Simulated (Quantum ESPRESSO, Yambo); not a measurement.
# GaAs (F-43m): Bethe-Salpeter spectra with Yambo, part 3 of 3

Wanted: excitons and ε₂ of GaAs (F-43m), with cost.

Quantum ESPRESSO 7.5 and Yambo 5.3.0; PBE and many-body steps on it, plane waves. Known limits of the many-body steps: not at the basis limit; exchange with frozen shells missing; mesh may overstate the screening; screening runs away on this mesh; no spin-orbit coupling; coarse k mesh; bindings not settled in the k mesh.

So far. Step 10 (Finite momentum (q 3)): The lowest state lies at 1.600 eV.

## Step 12: Solver that the build lacks

Level of this step: Bethe-Salpeter equation on PBE with a scissors shift, plane waves, norm-conserving pseudopotentials (Yambo).

Input file bse10.in:

```
optics
bss
bse
em1s
dipoles
rim_cut
RandQpts= 1000000
RandGvec= 1 RL
Chimod= "HARTREE"
BSKmod= "SEX"
BSEmod= "resonant"
BSSmod= "s"
BSENGexx= 30 Ry
BSENGBlk= 6 Ry
% BSEQptR
 1 | 1 |
%
% BSEBands
 12 | 18 |
%
% BEnRange
 0 | 4 | eV
%
% BDmRange
 0.1 | 0.1 | eV
%
BEnSteps= 81
% BLongDir
 1 | 0 | 0 |
%
% BndsRnXs
 1 | 61 |
%
NGsBlkXs= 6 Ry
% LongDrXs
 1 | 1 | 1 |
%
% KfnQP_E
 0.615 | 1.0 | 1.0 |
%
WRbsWF
```

The run is started by

```sh
> OMP_NUM_THREADS=1 mpirun -n 4 yambo -F bse10.in -J bse10,bse3_W -C bse10 > bse10.log
```

Output:

```text
 Yambo, version 5.3.0

 [02] CORE Variables Setup
 =========================

  [... cell, symmetries and grids as in the set-up ...]

  [02.05] Energies & Occupations
  ==============================

  [X] === General ===
  [X] Electronic Temperature                        :  0.000000  0.000000 [eV K]
  [X] Bosonic    Temperature                        :  0.000000  0.000000 [eV K]
  [X] Finite Temperature mode                       : no
  [X] El. density                                   :  0.61975E+24 [cm-3]
  [X] Fermi Level                                   :  8.808015 [eV]

  [X] === Gaps and Widths ===
  [X] Conduction Band Min                           :  0.513686 [eV]
  [X] Valence Band Max                              :  0.000000 [eV]
  [X] Filled Bands                                  :  14
  [X] Empty Bands                                   :   15  116
  [X] Direct Gap                                    :  0.513686 [eV]
  [X] Direct Gap localized at k                     :  1
  [X] Indirect Gap                                  :  0.513686 [eV]
  [X] Indirect Gap between kpts                     :  1  1
  [X] Last valence band width                       :  3.339526 [eV]
  [X] 1st conduction band width                     :  4.109682 [eV]

 [03] Transferred momenta grid and indexing
 ==========================================

 IBZ Q-points                                      :   8
 BZ  Q-points                                      :   64

 K/Q-points units:
 rlu = crystal or reduced units; cc = cartesian coordinates; iku = interal k-units

 Q [1]          [rlu]:  0.000000  0.000000  0.000000
 Q [2]          [rlu]: -0.91587E-18 -0.91587E-18  0.25000
 Q [3]          [rlu]:  0.18317E-17  0.18317E-17 -0.50000
[...]
[K+QP] === Gaps and Widths ===
  [K+QP] Conduction Band Min                        :  1.128686 [eV]
  [K+QP] Valence Band Max                           :  0.000000 [eV]
  [K+QP] Filled Bands                               :  14
  [K+QP] Empty Bands                                :   15  116
  [K+QP] Direct Gap                                 :  1.128686 [eV]
  [K+QP] Direct Gap localized at k                  :  1
  [K+QP] Indirect Gap                               :  1.128686 [eV]
  [K+QP] Indirect Gap between kpts                  :  1  1
  [K+QP] Last valence band width                    :  3.339526 [eV]
  [K+QP] 1st conduction band width                  :  4.109682 [eV]

  [coarse-grid] Minimum Bare Gap        [ev]:  0.513686
  [coarse-grid] Minimum Gap Correction  [ev]:  0.615000

  Eqp @ K [1]
  -35.20871 -35.20871 -35.20871 -35.19928 -35.19928 -14.82380 -14.82380 -14.82380
   -14.7467     -14.7467     -12.7273    -0.212764E-8 -0.101958E-8   0.00000      1.12869      4.35371
    4.35371   4.35371   8.21879  10.77735  10.77735  12.19473  12.19473  12.19473
[...]
Eqp @ K [2]
[...]
Eqp @ K [3]
[...]
Eqp @ K [4]
[...]
Eqp @ K [5]
[...]
[... 2 further k-points ...]
  Eqp @ K [8]
[...]
6.03096   6.66706  11.68873  12.89649  13.93248  14.38688  17.46033  18.38962
   18.45406  18.97848  20.34243  21.63223  22.11725  23.66761  25.23119  25.52335

 [06] Dipoles
 ============

  [06.01] Setup: observables and procedures
  =========================================

  [WARNING] [r,Vnl^pseudo] included in position and velocity dipoles.

  [WARNING] In case H contains other non local terms, these are neglected

 [07] Static Dielectric Matrix
 =============================

    [08.01.05.02] Main kernel loop
    ==============================

    [08.01.05.03] Wave-Function Phases
    ==================================

    [BSE] WF phases found       :  51.11607 [o/o]

   [08.01.06] BSE solver(s) @q1
   ============================

 [11] Game Over & Game summary
```

The run ended normally, though the input holds a fault or crude settings.

The fault put into this input: solver that the build lacks.

## Step 13: Empty states on the mesh, 6×6×6 mesh, 39 bands

This step: Quantum ESPRESSO 7.5; DFT, PBE, plane waves, norm-conserving pseudopotentials.

Input file pw.in:

```
&control
  calculation = 'nscf'
  prefix = 'x'
  outdir = 'o'
  pseudo_dir = 'pseudo'
/
&system
  ibrav = 0
  nat = 2
  ntyp = 2
  ecutwfc = 76.0
  nbnd = 39
  force_symmorphic = .true.
/
&electrons
  conv_thr = 1e-9
  electron_maxstep = 80
  diago_full_acc = .true.
  diago_thr_init = 5e-6
/
ATOMIC_SPECIES
  Ga 69.723 Ga.upf
  As 74.922 As.upf
CELL_PARAMETERS angstrom
  0.0000000000 2.8268500000 2.8268500000
  2.8268500000 0.0000000000 2.8268500000
  2.8268500000 2.8268500000 0.0000000000
ATOMIC_POSITIONS crystal
  Ga 0.0000000000 0.0000000000 0.0000000000
  As 0.2500000000 0.2500000000 0.2500000000
K_POINTS automatic
  6 6 6 0 0 0
```

The run is started by

```sh
> OMP_NUM_THREADS=1 mpirun -n 4 pw.x -nk 4 -in pw.in > pw.out
```

Output:

```text
[banner, memory and clock lines left out]
Program PWSCF v.7.5 starts

     Atomic positions and unit cell read from directory:
     o/x.save/

     Message from routine setup:
     using ibrav=0 with symmetry is DISCOURAGED, use correct ibrav instead

     G-vector sticks info

     bravais-lattice index     =            0
     lattice parameter (alat)  =       7.5547  a.u.
     unit-cell volume          =     304.8842 (a.u.)^3
     number of atoms/cell      =            2
     number of atomic types    =            2
     number of electrons       =        28.00
[...]
k = 0.1179 0.1179-0.1179 (  3425 PWs)   bands (ev):

[...]
36.3594  38.6534  42.0137  42.0137  42.1575  43.2797  43.2797

          k = 0.2357 0.2357-0.2357 (  3428 PWs)   bands (ev):

[...]
13.5124  16.0615  17.5874  18.5060  18.5060  22.3048  25.3078  25.3078
    26.2320  26.7655  26.7655  29.8791  35.6086  36.0132  36.0132  36.6881
    36.6881  36.9067  37.4581  37.4581  40.2690  42.1363  43.0702

          k =-0.3536-0.3536 0.3536 (  3426 PWs)   bands (ev):

     [... further k-points ...]

     highest occupied, lowest unoccupied level (ev):     8.8080    9.3217

     XML data file, pseudopotentials, collected wavefunctions
```

Elapsed: 4.9 s, on 4 MPI ranks; peak memory 0.24 GiB.

Numbers from this step:

```
gap                                                           : 0.5137 eV
k of the valence top                                          : 0, 0, 0
k of the conduction bottom                                    : 0, 0, 0
least direct gap                                              : 0.5137 eV
k points computed                                             : 16
lowest point of the top converged band, above the valence top : 30.98 eV
```

On this mesh the gap is 0.514 eV.

## Step 14: Conversion and set-up

This step: Yambo 5.3.0; conversion and set-up on PBE, plane waves, norm-conserving pseudopotentials.

The run is started by

```sh
> (cd o/x.save; p2y > p2y.log; mv SAVE ../..); yambo > setup.log
```

Output:

```text
 Yambo, version 5.3.0

 [02] CORE Variables Setup
 =========================

  [02.01] Unit cells
  ==================

  Cell kind             :  FCC
  Atoms in the cell     :  Ga  As
  number of Ga atoms    :  1
  number of As atoms    :  1

  List of atomic masses
  Mass of Ga    :  69.72300
  Mass of As    :  74.92200

  List of atomic coordinates    : [cc]
  Ga1       :  0.000000  0.000000  0.000000  order 1
  As1       :  2.670986  2.670986  2.670986  order 2

  Alat factors          :  5.341972  5.341972  5.341972 [a.u.]
  Direct lattice volume :  304.8842 [a.u.]
[...]
Q [ 1]         [rlu]:  0.000000  0.000000  0.000000
 Q [ 2]         [rlu]: -0.33824E-17 -0.33824E-17  0.16667
 Q [ 3]         [rlu]: -0.67648E-17 -0.67648E-17  0.33333
[...]
Q [ 8]         [rlu]:  0.18317E-17  0.16667     -0.33333
 Q [ 9]         [rlu]:  0.67648E-17  0.16667     -0.16667
 Q [10]         [rlu]: -0.34821E-17  0.33333      0.33333
     [... 4 further rows ...]
 Q [15]         [rlu]:  0.166667  0.333333 -0.333333
 Q [16]         [rlu]:  0.166667 -0.500000 -0.333333

  [03.01] X indexes
  =================

   [03.01.01] Sigma indexes
   ========================

 [06] Game Over & Game summary
```

## Step 15: k mesh (6×6×6)

This step: Bethe-Salpeter equation on PBE with a scissors shift, plane waves, norm-conserving pseudopotentials.

Input file bse12.in:

```
optics
bss
bse
em1s
dipoles
rim_cut
RandQpts= 1000000
RandGvec= 1 RL
Chimod= "HARTREE"
BSKmod= "SEX"
BSEmod= "resonant"
BSSmod= "h"
BSENGexx= 30 Ry
BSENGBlk= 4 Ry
% BSEQptR
 1 | 1 |
%
% BSEBands
 12 | 18 |
%
% BEnRange
 0 | 4 | eV
%
% BDmRange
 0.1 | 0.1 | eV
%
BEnSteps= 81
% BLongDir
 1 | 0 | 0 |
%
% BndsRnXs
 1 | 39 |
%
NGsBlkXs= 4 Ry
% LongDrXs
 1 | 1 | 1 |
%
% KfnQP_E
 0.615 | 1.0 | 1.0 |
%
BSHayTrs= -0.02
```

The run is started by

```sh
> OMP_NUM_THREADS=1 mpirun -n 4 yambo -F bse12.in -J bse12 -C bse12 > bse12.log
```

Output:

```text
 Yambo, version 5.3.0

 [02] CORE Variables Setup
 =========================

  [... cell, symmetries and grids as in the set-up ...]

  [02.05] Energies & Occupations
  ==============================

  [X] === General ===
  [X] Electronic Temperature                        :  0.000000  0.000000 [eV K]
  [X] Bosonic    Temperature                        :  0.000000  0.000000 [eV K]
  [X] Finite Temperature mode                       : no
  [X] El. density                                   :  0.61975E+24 [cm-3]
[...]
[08.01.05.02] Main kernel loop
    ==============================

    [08.01.05.03] Wave-Function Phases
    ==================================

    [BSE] WF phases found       :  64.99256 [o/o]

   [08.01.06] BSE solver(s) @q1
   ============================

   [08.01.07] Haydock Solver in the optics basis @q1 using the hermitian scheme
   ============================================================================

   Accuracy (requested)      : -0.020000 [o/o]

   [WARNING] [EPS_extend] Possible inaccuracy in the EPS prolungation

   [WARNING] [EPS_extend] Possible inaccuracy in the EPS prolungation
   Iterations                :  29

 [11] Game Over & Game summary
```

Numbers from this step:

```yaml
transitions_in_the_window: 2592
direct_gap_of_the_transition_levels: 1.129 eV
```

## Step 16: The runs together

| run | mesh | transitions | broadening (eV) | direct gap (eV) | lowest state (eV) | binding (eV) | mesh cell's term (eV) | tallest peak (eV) | height |
| --- | --- | --- | --- | --- | --- | --- | --- | --- | --- |
| excitons | 4×4×4 | 768 | 0.1 | 1.129 | 1.121 | 0.008 | 0.023 | 1.10 | 323 |
| levels from G0W0 | 4×4×4 | 768 | 0.1 | 1.128 | 1.121 | 0.008 | 0.023 | 1.10 | 322 |
| triplet (no exchange term) | 4×4×4 | 768 | 0.1 | 1.129 | 1.093 | 0.035 | 0.023 | - | - |
| beyond Tamm-Dancoff | 4×4×4 | 768 | 0.1 | 1.129 | 1.119 | 0.010 | 0.023 | 1.10 | 315 |
| finite momentum (q 2) | 4×4×4 | 768 | 0.1 | - | 1.796 | - | - | - | - |
| finite momentum (q 3) | 4×4×4 | 768 | 0.1 | - | 1.600 | - | - | 3.45 | 0.462 |
| RPA with local fields (no direct term) | 4×4×4 | 768 | 0.1 | 1.129 | - | - | - | 1.15 | 302 |
| k mesh (6×6×6) | 6×6×6 | 2592 | 0.1 | 1.129 | - | - | - | 1.10 | 98.8 |

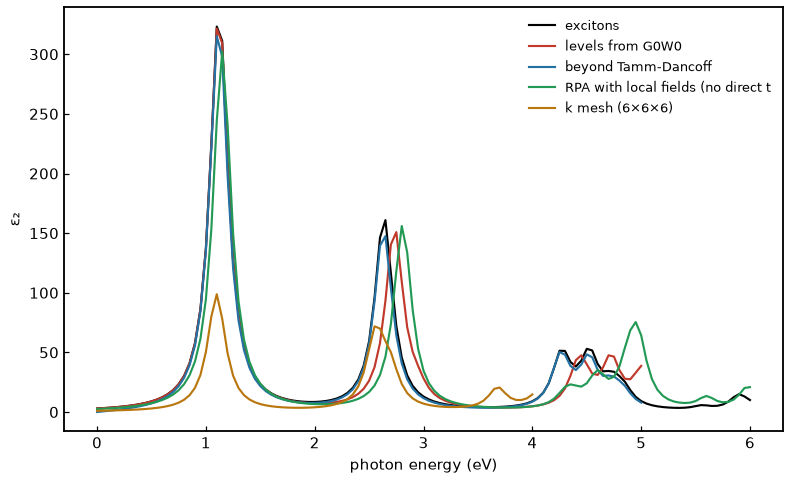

The spectra of the runs.

## Step 17: Results

* excitons: lowest state 1.121 eV (not settled in the k mesh)
* levels from G0W0: lowest state 1.121 eV (not settled in the k mesh)
* triplet (no exchange term): lowest state 1.093 eV (not settled in the k mesh)
* beyond Tamm-Dancoff: lowest state 1.119 eV (not settled in the k mesh)
* finite momentum (q 2): lowest state 1.796 eV (not settled in the k mesh)
* finite momentum (q 3): lowest state 1.600 eV (not settled in the k mesh)
* RPA with local fields (no direct term): tallest peak 1.1 eV
* k mesh (6×6×6): tallest peak 1.1 eV

On the 4×4×4 mesh the lowest exciton lies at 1.121 eV, 0.008 eV below the direct gap; one cell of the mesh carries a screened Coulomb term of 0.02 eV, so this binding is not shown settled. Levels from G0W0, against «excitons (4×4×4)»: the lowest state stays within 0.01 eV (keys changed: KfnQP_E, BEnRange and BEnSteps). Triplet (no exchange term), against «excitons (4×4×4)»: the lowest state moves by −0.028 eV (keys changed: BSENGexx, BEnRange and BEnSteps). Triplets are dark. Beyond Tamm-Dancoff, against «excitons (4×4×4)»: the lowest state stays within 0.01 eV (keys changed: BSEmod, BEnRange and BEnSteps). Finite momentum (q 2), against «excitons (4×4×4)»: the lowest state moves by +0.675 eV (keys changed: BSEQptR, BEnRange and BEnSteps). Finite momentum (q 3), against «excitons (4×4×4)»: the lowest state moves by +0.479 eV (keys changed: BSEQptR, BEnRange and BEnSteps). RPA with local fields (no direct term), against «excitons (4×4×4)»: the tallest peak goes from 1.10 eV to 1.15 eV (keys changed: BSKmod, BSSmod and BSHayTrs). k mesh (6×6×6), against «excitons (4×4×4)»: the tallest peak stays (keys changed: BndsRnXs, NGsBlkXs, BSENGBlk, BSSmod, BEnRange, BEnSteps, BSHayTrs and the mesh). A rigid shift treats all transitions alike. In the G0W0 table the openings from the upper filled bands to the empty bands at the same k run from +0.59 to +1.05 eV (median +0.81), where the shift is +0.61 eV, so peaks stand off by such differences. Lines within a few meV of each other can be one level split by numerical noise, or distinct levels. Screening is static and electronic alone, and only transitions inside the band window count. The 4×4×4 mesh is coarse for this cell, which bears on the long-range parts of exchange and screening. The norm-conserving file of at least one element keeps a d shell over frozen s and p shells of the same row. Exchange with those shells is missing from the self-energy, an error of 0.3 to 0.9 eV in cases checked, whose sign depends on which edge lies on those atoms. On this mesh the RPA ε∞ passes 90, more than nearly any semiconductor shows; a coarse mesh does this where one point with a narrow direct gap carries much weight. The screening is then too strong, and the G0W0 gap should not be taken as the material's. The many-body steps are scalar-relativistic: spin-orbit coupling is not in them.

[Paths, hosts, dates, memory and timing lines, banners, echoed tables and standing remarks are left out of the program output.]

[Logs are printed without paths, hosts, clocks, repeated set-up lines and the standing remarks that a program may print on its own settings, such as how far it seeks lower states.]

[Runs of the session that timed out or met a known fault of the program may be left out.]

[Hosts, paths, dates, database ids (printed as entryN), source tags and the programs' standing remarks are cut or masked in the printed files.]
